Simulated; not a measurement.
# Electron bands of LaGeI

A slab with the composition LaGeI, 8.1 Å thick, with a = 4.406 Å in the plane. The plot shows bands computed with PBEsol+U and spin–orbit coupling (a plane-wave cutoff of 420 eV and 12 × 12 × 1 k-points). Zero is the Fermi level.

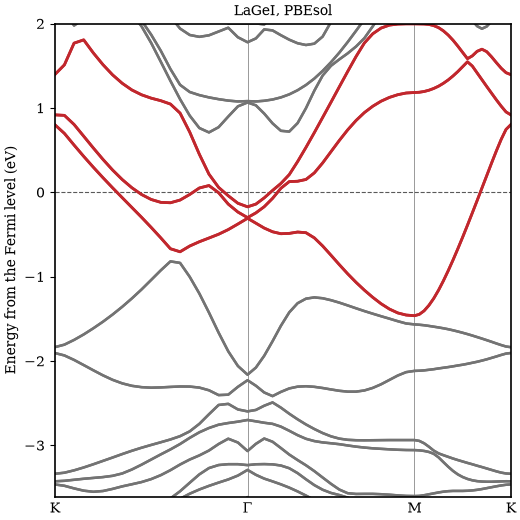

Three bands cross the Fermi level on these lines, each for both spins, so there is no gap. The lowest of them runs from −1.46 eV at M to 0.80 eV at K. Another, higher up, runs from −0.30 eV at Γ to 1.55 eV between K and M (about 45 % of the way from K).

Measured cost: 4.6 min on 4 threads of AMD EPYC 9R14 (Zen 4), shared host (SCF and bands, PBEsol+U, spin-orbit, LaGeI, 6 atoms, k-mesh 12×12×1, cutoff 420 eV).
